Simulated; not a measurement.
# V3MoSe8: a trial structure relaxed, part 2 of 4

The task: take a trial cell of V3MoSe8 to zero force and stress, then test the end with a random kick.

DFT PBE, scalar-relativistic, plane waves, PAW. Earlier steps stand in the parts before.

## Step 3: Rough relaxation on the coarse mesh

The input, input.yaml:

```yaml
crystal:
  lattice:
    - [3.5435223, 0.0, 0.0]
    - [-1.77176115, 3.06878033, 0.0]
    - [0.0, 0.0, 26.26771773]
  atoms:
    - { symbol: V, position: [0.0, 0.0, 0.75], spin: 2.0 }
    - { symbol: V, position: [0.0, 0.0, 0.25], spin: 2.0 }
    - { symbol: V, position: [0.0, 0.0, 0.5], spin: 2.0 }
    - { symbol: Mo, position: [0.0, 0.0, 0.0], spin: 1.0 }
    - { symbol: Se, position: [0.66666667, 0.33333333, 0.93968226] }
    - { symbol: Se, position: [0.66666667, 0.33333333, 0.18968226] }
    - { symbol: Se, position: [0.66666667, 0.33333333, 0.43968226] }
    - { symbol: Se, position: [0.66666667, 0.33333333, 0.68968226] }
    - { symbol: Se, position: [0.33333333, 0.66666667, 0.81031774] }
    - { symbol: Se, position: [0.33333333, 0.66666667, 0.06031774] }
    - { symbol: Se, position: [0.33333333, 0.66666667, 0.31031774] }
    - { symbol: Se, position: [0.33333333, 0.66666667, 0.56031774] }
basis:
  ecutwfc: 420
kpoints:
  mp_grid: { grid: [6, 6, 1] }
hamiltonian:
  xc: pbe
scf:
  occupations: { method: gaussian, width: 0.1 }
  lower_state_search: "off"
output:
  forces: true
  stress: true
  eigenvalues: true
  populations: true
magnetization:
  spin_polarized: true
relax:
  adjacent_minimum: "off"
  f_tol: 0.04
  max_steps: 70
  cell: { stress_tol: 0.4 }
```

Started as:

```
$ dft run input.yaml --threads 4 --pin off --max-ram 8192MiB --backend cpu --events-out ev --progress --plain --runs-dir out
```

What it wrote:

```text
Warning: RAYON_NUM_THREADS=4 ignored (pool sized by the plan → 4); use --threads N
Engine: dft, x86_64-unknown-linux-gnu
Pseudopotentials: kind: paw
Pseudopotential: V, paw, valence charge 13, recommended cutoff 420 eV (normal), V.paw
Pseudopotential: Mo, paw, valence charge 14, recommended cutoff 420 eV (normal), Mo.paw
Pseudopotential: Se, paw, valence charge 16, recommended cutoff 420 eV (normal), Se.paw
Functional definition: PBE
  parameter kappa = 0.804
  parameter beta = 0.06672455060314922
  exchange = pbe_x(kappa = kappa, mu = beta*pi^2/3)
  correlation = pbe_c(beta = beta)
Crystal: 12 atoms, lattice volume = 285.643 Å³
Basis set: ecut = 420 eV, 5541 PW (Γ), exchange–correlation on 48×48×360 points (8 copies of the dense FFT grid, shifted against one another)
Bands: 113, of which v1, the nominal top of the filled ones, is band 91 counted from 1 (90 counted from 0)
Symmetry: 12 space group operations
Space group: P-3m1 (ITA 164), of the structure as read, at distance tolerance 6.6e-5 Å
Magnetic group: BNS 164.85 (UNI 1315), of the structure as read, at distance tolerance 6.6e-5 Å
k-points: 7 of 36
Non-local potential: V, projectors of the file, l = 0: 3, l = 1: 2, l = 2: 3, l = 3: 1
Non-local potential: Mo, projectors of the file, l = 0: 3, l = 1: 2, l = 2: 2, l = 3: 1
Non-local potential: Se, projectors of the file, l = 0: 2, l = 1: 2, l = 2: 3, l = 3: 1
PAW form: soft (Blöchl's): semilocal exchange-correlation on the pseudo side does not see the compensation charge
PAW one-centre angular grid: V, 590 points (default); XC on 64 Gauss nodes
PAW one-centre angular grid: Mo, 590 points (default); XC on 64 Gauss nodes
PAW one-centre angular grid: Se, 590 points (default); XC on 64 Gauss nodes
Starting moments: Σ|m| = 7 μB on 4 of 12 sites
Initial wavefunctions: pseudopotential atomic-orbital guess
Functional: x = pbe(κ = 0.804, μ = 0.2195149727645171), c = pbe(β = 0.06672455060314922)
SCF iter   1: F=—  HF=-57471.401869 eV  |F-HF|=—  |Δ(HF+E_count)|=         —  Δρ=1.08e-1 (↑1.08e-1 ↓1.01e-1)  dr2=6.35e2  dr2_m=5.93e-1  M=5.316 μB ∫|m|=6.525 μB  β_m=0.30  ethr=3.10e-3  ⟨swp⟩=5.6  Hψ=5365  notcnv=0  defer=12
preconditioner: auto → Kerker (q_TF=auto, 2.529 Å⁻¹)  [metal: Δε(μ)=0.065 eV  Ē_g=7.637 eV  σ=0.100 eV  W_gap=0.35  n_scr=98 (ndim 8)  ℏωp=18.3 eV  f_vac=0.079  D(μ)=10.69/eV (n_scr^D=98)]
spin=Collinear: Kerker preconditioning applied to the charge; magnetization (m = ρ↑ − ρ↓) channel mixes plain (no charge-response kernel on spin).
SCF iter   2: F=—  HF=-57459.495820 eV  |F-HF|=—  |Δ(HF+E_count)|=    1.19e1  Δρ=9.30e-2 (↑9.30e-2 ↓2.90e-2)  dr2=4.03e1  dr2_m=3.57e0  M=2.963 μB ∫|m|=3.926 μB  β_m=0.30  ethr=3.10e-3  ⟨swp⟩=3.3  Hψ=3347  notcnv=0  defer=195
preconditioner: auto → Resta (q_TF=auto, 2.529 Å⁻¹)  ε∞=5.6  [insulator: Δε(μ)=0.131 eV  Ē_g=8.480 eV  σ=0.100 eV  W_gap=0.64  n_scr=98 (ndim 8)  ℏωp=18.3 eV  f_vac=0.063  D(μ)=3.38/eV (n_scr^D=12)  ε∞_Penn≈5.6]
spin=Collinear: Resta preconditioning applied to the charge; magnetization (m = ρ↑ − ρ↓) channel mixes plain (no charge-response kernel on spin).
SCF iter   3: F=—  HF=-57455.396912 eV  |F-HF|=—  |Δ(HF+E_count)|=    4.10e0  Δρ=6.69e-2 (↑6.69e-2 ↓2.45e-2)  dr2=2.30e2  dr2_m=2.40e0  M=2.162 μB ∫|m|=4.014 μB  β_m=0.30  ethr=3.10e-3  ⟨swp⟩=3.1  Hψ=2901  notcnv=0  defer=188
SCF iter   4: F=—  HF=-57455.356514 eV  |F-HF|=—  |Δ(HF+E_count)|=   4.04e-2  Δρ=6.21e-2 (↑6.21e-2 ↓2.43e-2)  dr2=2.37e2  dr2_m=1.18e0  M=3.591 μB ∫|m|=4.862 μB  β_m=0.30  ethr=3.10e-3  ⟨swp⟩=2.6  Hψ=1999  notcnv=0  defer=187
SCF iter   5: F=—  HF=-57456.268413 eV  |F-HF|=—  |Δ(HF+E_count)|=   9.12e-1  Δρ=8.11e-2 (↑8.11e-2 ↓2.75e-2)  dr2=1.46e2  dr2_m=2.25e0  M=3.887 μB ∫|m|=5.105 μB  β_m=0.30  ethr=3.10e-3  ⟨swp⟩=2.4  Hψ=2485  notcnv=0  defer=191
SCF iter   6: F=—  HF=-57453.667804 eV  |F-HF|=—  |Δ(HF+E_count)|=    2.60e0  Δρ=4.01e-2 (↑4.01e-2 ↓1.78e-2)  dr2=4.54e1  dr2_m=5.33e-1  M=3.496 μB ∫|m|=5.460 μB  β_m=0.30  ethr=3.10e-3  ⟨swp⟩=3.2  Hψ=3279  notcnv=0  defer=191
SCF iter   7: F=—  HF=-57452.750544 eV  |F-HF|=—  |Δ(HF+E_count)|=   9.17e-1  Δρ=1.13e-2 (↑1.13e-2 ↓7.49e-3)  dr2=4.09e0  dr2_m=1.02e-1  M=3.137 μB ∫|m|=4.875 μB  β_m=0.30  ethr=3.10e-3  ⟨swp⟩=2.4  Hψ=2128  notcnv=0  defer=169
Mixer restart at iter 7: flushing history
spin-set hold released at iteration 7 (site moments contracting): the magnetisation degrees of freedom join the quasi-Newton model from the next iteration; the mixer history was flushed
SCF iter   8: F=—  HF=-57453.545016 eV  |F-HF|=—  |Δ(HF+E_count)|=   7.94e-1  Δρ=4.00e-2 (↑4.00e-2 ↓1.68e-2)  dr2=1.13e2  dr2_m=4.59e-1  M=4.042 μB ∫|m|=5.703 μB  β_m=0.07  ethr=2.26e-3  ⟨swp⟩=3.3  Hψ=2638  notcnv=0  defer=159  recentre
SCF iter   9: F=—  HF=-57452.737571 eV  |F-HF|=—  |Δ(HF+E_count)|=   8.07e-1  Δρ=8.29e-3 (↑8.29e-3 ↓7.21e-3)  dr2=4.00e0  dr2_m=5.15e-2  M=3.205 μB ∫|m|=4.988 μB  β_m=0.08  ethr=2.26e-3  ⟨swp⟩=2.0  Hψ=1934  notcnv=0  defer=177
SCF iter  10: F=—  HF=-57452.696810 eV  |F-HF|=—  |Δ(HF+E_count)|=   4.08e-2  Δρ=7.54e-3 (↑7.54e-3 ↓5.31e-3)  dr2=5.59e-1  dr2_m=6.54e-2  M=3.156 μB ∫|m|=4.967 μB  β_m=0.02  ethr=2.21e-3  ⟨swp⟩=1.4  Hψ=1712  notcnv=0  defer=161
SCF iter  11: F=—  HF=-57452.688153 eV  |F-HF|=—  |Δ(HF+E_count)|=   8.66e-3  Δρ=5.71e-3 (↑5.71e-3 ↓4.72e-3)  dr2=1.92e-1  dr2_m=4.74e-2  M=3.164 μB ∫|m|=5.002 μB  β_m=0.03  ethr=3.09e-4  ⟨swp⟩=1.0  Hψ=1474  notcnv=0  defer=162
SCF iter  12: F=—  HF=-57452.694409 eV  |F-HF|=—  |Δ(HF+E_count)|=   6.26e-3  Δρ=4.25e-3 (↑4.25e-3 ↓3.81e-3)  dr2=2.15e-1  dr2_m=2.77e-2  M=3.204 μB ∫|m|=5.065 μB  β_m=0.04  ethr=1.06e-4  ⟨swp⟩=1.1  Hψ=1500  notcnv=0  defer=158
SCF iter  13: F=—  HF=-57452.714669 eV  |F-HF|=—  |Δ(HF+E_count)|=   2.03e-2  Δρ=4.92e-3 (↑4.92e-3 ↓2.91e-3)  dr2=1.20e0  dr2_m=1.89e-2  M=3.280 μB ∫|m|=5.119 μB  β_m=0.03  ethr=1.06e-4  ⟨swp⟩=1.4  Hψ=1710  notcnv=0  defer=150  recentre
SCF iter  14: F=—  HF=-57452.700136 eV  |F-HF|=—  |Δ(HF+E_count)|=   1.45e-2  Δρ=3.29e-3 (↑3.29e-3 ↓2.92e-3)  dr2=3.68e-2  dr2_m=1.91e-2  M=3.205 μB ∫|m|=5.045 μB  β_m=0.10  ethr=1.06e-4  ⟨swp⟩=1.2  Hψ=1491  notcnv=0  defer=150
SCF iter  15: F=—  HF=-57452.723637 eV  |F-HF|=—  |Δ(HF+E_count)|=   2.35e-2  Δρ=4.94e-3 (↑4.94e-3 ↓1.50e-3)  dr2=3.32e-1  dr2_m=2.17e-2  M=3.274 μB ∫|m|=5.165 μB  β_m=0.19  ethr=2.03e-5  ⟨swp⟩=2.0  Hψ=2605  notcnv=0  defer=151  recentre
SCF iter  16: F=—  HF=-57452.714649 eV  |F-HF|=—  |Δ(HF+E_count)|=   8.99e-3  Δρ=2.13e-3 (↑1.86e-3 ↓2.13e-3)  dr2=1.46e-2  dr2_m=8.47e-3  M=3.260 μB ∫|m|=5.123 μB  β_m=0.31  ethr=2.03e-5  ⟨swp⟩=1.9  Hψ=1852  notcnv=0  defer=151
SCF iter  17: F=—  HF=-57452.727805 eV  |F-HF|=—  |Δ(HF+E_count)|=   1.32e-2  Δρ=2.99e-3 (↑2.99e-3 ↓7.89e-4)  dr2=4.80e-2  dr2_m=8.98e-3  M=3.313 μB ∫|m|=5.254 μB  β_m=0.23  ethr=8.09e-6  ⟨swp⟩=2.0  Hψ=2387  notcnv=0  defer=155  recentre
SCF iter  18: F=—  HF=-57452.725525 eV  |F-HF|=—  |Δ(HF+E_count)|=   2.28e-3  Δρ=1.55e-3 (↑9.97e-4 ↓1.55e-3)  dr2=1.59e-2  dr2_m=3.80e-3  M=3.316 μB ∫|m|=5.235 μB  β_m=0.32  ethr=8.09e-6  ⟨swp⟩=2.0  Hψ=1958  notcnv=0  defer=155
SCF iter  19: F=—  HF=-57452.732064 eV  |F-HF|=—  |Δ(HF+E_count)|=   6.54e-3  Δρ=8.15e-4 (↑8.15e-4 ↓4.48e-4)  dr2=1.33e-2  dr2_m=4.03e-4  M=3.337 μB ∫|m|=5.363 μB  β_m=0.31  ethr=8.09e-6  ⟨swp⟩=2.1  Hψ=2067  notcnv=0  defer=157
SCF iter  20: F=—  HF=-57452.731617 eV  |F-HF|=—  |Δ(HF+E_count)|=   4.47e-4  Δρ=2.66e-4 (↑2.20e-4 ↓2.66e-4)  dr2=1.60e-3  dr2_m=1.15e-4  M=3.342 μB ∫|m|=5.374 μB  β_m=0.38  ethr=7.32e-6  ⟨swp⟩=1.4  Hψ=1537  notcnv=0  defer=157
SCF iter  21: F=—  HF=-57452.731604 eV  |F-HF|=—  |Δ(HF+E_count)|=   1.27e-5  Δρ=2.06e-4 (↑1.75e-4 ↓2.06e-4)  dr2=4.96e-4  dr2_m=8.04e-5  M=3.343 μB ∫|m|=5.370 μB  β_m=0.52  ethr=8.83e-7  ⟨swp⟩=1.3  Hψ=1436  notcnv=0  defer=157
SCF iter  22: F=—  HF=-57452.731734 eV  |F-HF|=—  |Δ(HF+E_count)|=   1.29e-4  Δρ=1.76e-4 (↑1.76e-4 ↓7.15e-5)  dr2=2.83e-4  dr2_m=2.38e-5  M=3.346 μB ∫|m|=5.393 μB  β_m=0.53  ethr=2.74e-7  ⟨swp⟩=2.0  Hψ=1943  notcnv=0  defer=157
SCF iter  23: F=—  HF=-57452.731728 eV  |F-HF|=—  |Δ(HF+E_count)|=   5.44e-6  Δρ=5.07e-5 (↑5.07e-5 ↓4.18e-5)  dr2=3.13e-5  dr2_m=4.51e-6  M=3.345 μB ∫|m|=5.392 μB  β_m=0.55  ethr=1.56e-7  ⟨swp⟩=1.8  Hψ=1511  notcnv=0  defer=157
SCF iter  24: F=—  HF=-57452.731783 eV  |F-HF|=—  |Δ(HF+E_count)|=   5.47e-5  Δρ=2.90e-5 (↑2.90e-5 ↓1.57e-5)  dr2=8.16e-6  dr2_m=9.75e-7  M=3.345 μB ∫|m|=5.396 μB  β_m=0.62  ethr=1.73e-8  ⟨swp⟩=2.0  Hψ=2480  notcnv=0  defer=160
SCF iter  25: F=—  HF=-57452.731784 eV  |F-HF|=—  |Δ(HF+E_count)|=   1.18e-6  Δρ=1.65e-5 (↑1.65e-5 ↓9.70e-6)  dr2=1.05e-6  dr2_m=3.47e-7  M=3.345 μB ∫|m|=5.397 μB  β_m=0.70  ethr=4.51e-9  ⟨swp⟩=2.0  Hψ=1834  notcnv=0  defer=160
SCF iter  26: F=—  HF=-57452.731785 eV  |F-HF|=—  |Δ(HF+E_count)|=   7.78e-7  Δρ=1.33e-5 (↑1.33e-5 ↓8.45e-6)  dr2=2.61e-6  dr2_m=8.88e-8  M=3.344 μB ∫|m|=5.397 μB  β_m=0.58  ethr=5.82e-10  ⟨swp⟩=2.1  Hψ=2675  notcnv=0  defer=160
SCF iter  27: F=—  HF=-57452.731785 eV  |F-HF|=—  |Δ(HF+E_count)|=   3.60e-8  Δρ=1.08e-5 (↑1.08e-5 ↓4.25e-6)  dr2=2.38e-6  dr2_m=5.79e-8  M=3.345 μB ∫|m|=5.397 μB  β_m=0.53  ethr=5.82e-10  ⟨swp⟩=2.0  Hψ=1803  notcnv=0  defer=160
SCF iter  28: F=—  HF=-57452.731785 eV  |F-HF|=—  |Δ(HF+E_count)|=   7.05e-8  Δρ=1.27e-5 (↑1.27e-5 ↓3.64e-6)  dr2=1.90e-6  dr2_m=8.30e-8  M=3.345 μB ∫|m|=5.397 μB  β_m=0.38  ethr=5.82e-10  ⟨swp⟩=2.0  Hψ=1569  notcnv=0  defer=160
SCF iter  29: F=—  HF=-57452.731785 eV  |F-HF|=—  |Δ(HF+E_count)|=   3.42e-8  Δρ=7.86e-6 (↑7.86e-6 ↓1.76e-6)  dr2=7.40e-7  dr2_m=3.56e-8  M=3.344 μB ∫|m|=5.397 μB  β_m=0.55  ethr=5.82e-10  ⟨swp⟩=1.1  Hψ=1418  notcnv=0  defer=160
iter 30 did not close the SCF: its close was put off until two iterations running show no level that it waits for move by more than its bar (scf_convergence_deferred on its scf_iter line)
SCF iter  30: F=-57452.731785 eV  HF=-57452.731785 eV  |F-HF|=2.52e-8  |Δ(HF+E_count)|=   1.19e-8  Δρ=1.63e-6 (↑1.63e-6 ↓7.01e-7)  dr2=2.71e-8  dr2_m=1.69e-9  M=3.344 μB ∫|m|=5.397 μB  β_m=0.65  ethr=5.52e-11  ⟨swp⟩=10.4  Hψ=6456  notcnv=0
iter 31 did not close the SCF: its close was put off until two iterations running show no level that it waits for move by more than its bar (scf_convergence_deferred on its scf_iter line)
SCF iter  31: F=-57452.731785 eV  HF=-57452.731785 eV  |F-HF|=3.06e-10  |Δ(HF+E_count)|=  8.73e-11  Δρ=3.07e-7 (↑3.07e-7 ↓2.41e-7)  dr2=6.42e-10  dr2_m=1.36e-10  M=3.344 μB ∫|m|=5.397 μB  β_m=0.76  ethr=1.50e-11  ⟨swp⟩=1.3  Hψ=3398  notcnv=0
SCF iter  32: F=-57452.731785 eV  HF=-57452.731785 eV  |F-HF|=9.46e-11  |Δ(HF+E_count)|=  2.91e-10  Δρ=9.96e-8 (↑9.96e-8 ↓5.83e-8)  dr2=1.50e-10  dr2_m=9.82e-12  M=3.344 μB ∫|m|=5.397 μB  ethr=1.00e-12  ⟨swp⟩=1.0  Hψ=3525  notcnv=0
SCF 1 converged in 32 iterations: F = -57452.731785 eV  dr2 = 1.50e-10
relax step   1: F+E_penalty+E_count = -57452.73178486 eV  Δ(F+E_penalty+E_count) = +0.000e0 eV  max|allowed force component| = 8.551e-1 eV/Å  Δτ_max = 0.0000 Å  P = -5.851 GPa  Ω = 285.643 Å³  (32 SCF iters, dr2 threshold 1.00e-7 eV, accepted)
[... 29 lines left out ...]
relax step   2: F+E_penalty+E_count = -57453.51169973 eV  Δ(F+E_penalty+E_count) = -7.799e-1 eV  max|allowed force component| = 4.253e-1 eV/Å  Δτ_max = 0.0930 Å  P = +0.716 GPa  Ω = 257.810 Å³  energy of the carried Pulay correction = +3.441e-3 eV  (21 SCF iters, dr2 threshold 1.20e-6 eV, accepted)
[... 57 lines left out ...]
relax step   4: F+E_penalty+E_count = -57453.58422788 eV  Δ(F+E_penalty+E_count) = -7.253e-2 eV  max|allowed force component| = 6.578e-2 eV/Å  Δτ_max = 0.0352 Å  P = -0.171 GPa  Ω = 258.618 Å³  energy of the carried Pulay correction = +3.336e-3 eV  (23 SCF iters, accepted)
[... 54 lines left out ...]
relax step   6: F+E_penalty+E_count = -57453.59967507 eV  Δ(F+E_penalty+E_count) = -7.207e-3 eV  max|allowed force component| = 8.344e-2 eV/Å  Δτ_max = 0.0536 Å  P = +0.206 GPa  Ω = 264.792 Å³  energy of the carried Pulay correction = +2.545e-3 eV  (20 SCF iters, dr2 threshold 4.69e-7 eV, accepted)
[... 44 lines left out ...]
relax step   8: F+E_penalty+E_count = -57453.59973413 eV  Δ(F+E_penalty+E_count) = +1.451e-3 eV  max|allowed force component| = 5.915e-3 eV/Å  Δτ_max = 0.0000 Å  P = +0.054 GPa  Ω = 267.141 Å³  stress off target by 1.11e-1 GPa  SCF on the basis re-selected at this cell (its energy is not comparable with the rows above)  (13 SCF iters)
[... 1 line left out ...]
SCF converged after 13 iterations
Magnetization: 1.8220 μB (91.4110 up, 89.5890 down)
Absolute magnetization: 2.5158 μB (∫|ρ↑−ρ↓|, with the PAW one-centre terms)
Spin contamination: 0.0978 ħ² per cell (⟨S²⟩ above its minimum at these occupations)
Per-site moments (μB) at R_I (Å): [(0.6077173590685538, 1.0265791714120152), (0.6077173590685548, 1.0265791714120165), (0.5991084339953253, 1.0267848408727331), (-0.0009214875091257551, 1.0580621537983979), (-0.0016179077027554843, 1.0580621537983979), (-0.03824519278784157, 1.0265791714120165), (-0.03860542642218743, 1.0267848408727331), (-0.03773918928609001, 1.026861479450183), (-0.03824519278784154, 1.0265791714120152), (-0.0016179077027552674, 1.058062153798399), (-0.03773918928608997, 1.0268614794501836), (-0.03860542642218763, 1.0267848408727334)]
Free energy (F): -57453.599734 eV
Harris-Foulkes:  -57453.599734 eV  (|F-HF|=1.09e-10)
Internal energy: -57453.568155 eV  (E = F + TS)
E sigma→0 (E₀):  -57453.583944 eV
Entropy (-TS):   -0.031580 eV (-2.632 meV/atom)
Fermi energy:    9.701939 eV
--- Per-component energies (eV) ---
  E_band       = -3856.718903
  E_kinetic    = 2394.516696
  E_local      = -27905.254967  (includes V_loc(G=0)·N_el)
  E_nonlocal   = -4757.878764
  E_hartree    = 13454.370045
  E_xc         = -1408.458429
  E_vxc        = -1510.447818  (∫ρ·V_xc dr)
  E_paw        = -21830.281877  (= ΣΔE_a)
  E_vpaw       = 1013.610547  (= ΣTr[D̂ρ^β])
  E_aug_tail   = -0.003689  (compensation charges beyond the density's cutoff)
  E_ewald      = -17400.577169
  E_smearing   = -0.031580  (= −TS)
  E_closure    = 0.000000  (closes the sum)
  Σ components = -57453.599734   (vs F -57453.599734, Δ=0.00e0)
--- Forces (eV/Å), atoms counted from 1 ---
  atom   1  V      0.00000000     0.00000000    -0.00591524
  atom   2  V     -0.00000000    -0.00000000     0.00591524
  atom   3  V      0.00000000     0.00000000     0.00000000
  atom   4  Mo     0.00000000     0.00000000     0.00000000
  atom   5  Se     0.00000000     0.00000000    -0.00345877
  atom   6  Se     0.00000000     0.00000000    -0.00563297
  atom   7  Se     0.00000000     0.00000000    -0.00270515
  atom   8  Se     0.00000000     0.00000000    -0.00181602
  atom   9  Se    -0.00000000    -0.00000000     0.00563297
  atom  10  Se    -0.00000000    -0.00000000     0.00345877
  atom  11  Se    -0.00000000    -0.00000000     0.00181602
  atom  12  Se    -0.00000000    -0.00000000     0.00270515
  max |Σ_I F_I| component: 9.18e-18 eV/Å
--- Stress (GPa, compression-positive) ---
        0.025097      -0.000000       0.000000
        0.000000       0.025097       0.000000
       -0.000000       0.000000       0.110799
  P = ⅓ Tr σ = 0.0537 GPa (0.537 kbar)
--- Band table (eV; the first three rows and the last of 14) ---
[... 4 lines left out ...]
--- Relaxed structure (7 steps of the walk, 6 accepted, 1 SCFs on fresh bases) ---
  F+E_penalty+E_count = -57453.59973413 eV   max|allowed force component| = 5.915e-3 eV/Å   (the final SCF, on the basis selected at the relaxed cell)
  cell:  # Å, volume = 267.1413 Å³
    - [3.327442130479317, -2.2452256072313142e-33, 3.66144483640799e-33]
    - [-1.6637210652396586, 2.881649414617703, 3.718360006844189e-33]
    - [1.1266434008924164e-32, 2.786201933172866e-32, 27.86052679091162]
  atoms:
    - { symbol: V, position: [-1.1382571676052453e-33, -2.61669361851301e-33, 0.7482536832835754] }
    - { symbol: V, position: [2.7561980086798364e-34, 1.3161916602114068e-33, 0.25174631671642467] }
    - { symbol: V, position: [2.0417057894574863e-35, -8.489872033416632e-34, 0.5] }
    - { symbol: Mo, position: [1.3550136599743087e-33, -2.6323833204228177e-34, -1.6472184286297693e-83] }
    - { symbol: Se, position: [0.6666666666666666, 0.3333333333333333, 0.9389965842756535] }
    - { symbol: Se, position: [0.6666666666666666, 0.3333333333333333, 0.19496160583222602] }
    - { symbol: Se, position: [0.6666666666666666, 0.3333333333333333, 0.4431871415940525] }
    - { symbol: Se, position: [0.6666666666666666, 0.3333333333333333, 0.6914303383955813] }
    - { symbol: Se, position: [0.3333333333333333, 0.6666666666666666, 0.8050383941677739] }
    - { symbol: Se, position: [0.3333333333333333, 0.6666666666666666, 0.06100341572434662] }
    - { symbol: Se, position: [0.3333333333333333, 0.6666666666666666, 0.3085696616044188] }
    - { symbol: Se, position: [0.3333333333333333, 0.6666666666666666, 0.5568128584059475] }
--- Löwdin populations: 12 sites ---
  site symbol       q [e]    m [muB]
     0      V     12.3812     0.7356
     1      V     12.3812     0.7356
     2      V     12.3810     0.7257
     3     Mo     13.7149    -0.0006
     4     Se     16.0473    -0.0029
     5     Se     16.2301    -0.0647
     6     Se     16.2150    -0.0653
     7     Se     16.2154    -0.0637
     8     Se     16.2301    -0.0647
     9     Se     16.0473    -0.0029
    10     Se     16.2154    -0.0637
    11     Se     16.2150    -0.0653
  spilling = 0.004011 (of n_electrons = 181.000000)
```

Run time: 71 s. Hardware: 4 threads of Intel Xeon 6975P-C (Granite Rapids), shared host; peak memory 1.2 GiB.

The steps of the relaxation:

| step | E - E(step 1) (eV/cell) | largest force component (eV/Å) | pressure (GPa) | volume (Å³) |
| --- | --- | --- | --- | --- |
| 1 | 0.0000 | 0.8551 | -5.85 | 285.64 |
| 2 | -0.7799 | 0.4253 | 0.72 | 257.81 |
| 3 | -0.6641 | 0.4530 | 1.12 | 244.38 |
| 4 | -0.8524 | 0.0658 | -0.17 | 258.62 |
| 5 | -0.8607 | 0.0866 | -0.12 | 260.75 |
| 6 | -0.8679 | 0.0834 | 0.21 | 264.79 |
| 7 | -0.8694 | 0.0060 | 0.04 | 267.14 |
| 8 | -0.8679 | 0.0059 | 0.05 | 267.14 |

Step 1 is the start. Step 8 repeats the geometry before it on a plane-wave basis chosen anew for that cell, so its energy need not be comparable with the rows above. Step 3 was tried and not accepted.

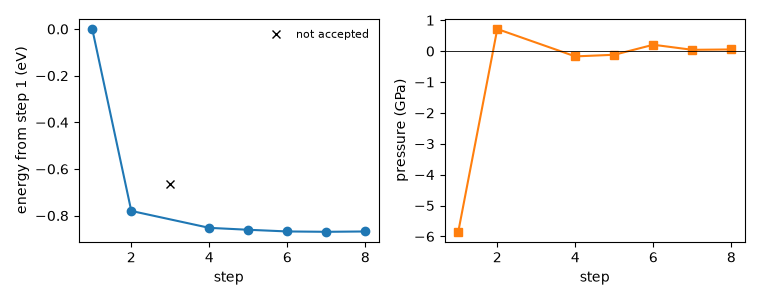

Energy and pressure along the relaxation.

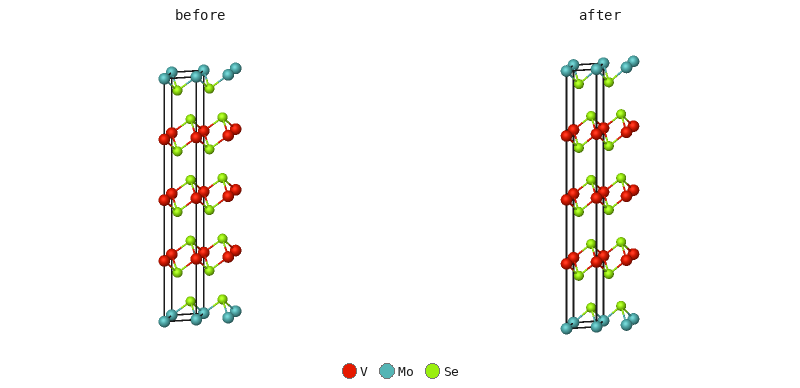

The structure before (left) and after (right) the relaxation, drawn at the same scale.

|  | before | after | change |
| --- | --- | --- | --- |
| a (Å) | 3.544 | 3.327 | -6.1 % |
| b (Å) | 3.544 | 3.327 | -6.1 % |
| c (Å) | 26.268 | 27.861 | +6.1 % |
| volume (Å³/atom) | 23.80 | 22.26 | -6.5 % |
| shortest distance (Å) | 2.588 | 2.489 | -3.8 % |
| space group (0.01 Å) | P-3m1 | P-3m1 | same |

Forces and stress were held to the start's 12 operations: a distortion of lower symmetry was not tested.

Per atom:

```
atom  moment in the atom's sphere (μB)  Löwdin electrons
  V1                              0.61             12.38
  V2                              0.61             12.38
  V3                              0.60             12.38
 Mo4                              0.00             13.71
 Se5                              0.00             16.05
 Se6                             -0.04             16.23
 Se7                             -0.04             16.21
 Se8                             -0.04             16.22
 Se9                             -0.04             16.23
Se10                              0.00             16.05
Se11                             -0.04             16.22
Se12                             -0.04             16.21
```

The Löwdin counts miss 0.73 of the 181 electrons, which the atomic orbitals do not span, so they are no charges.

[end of part 2 of 4]
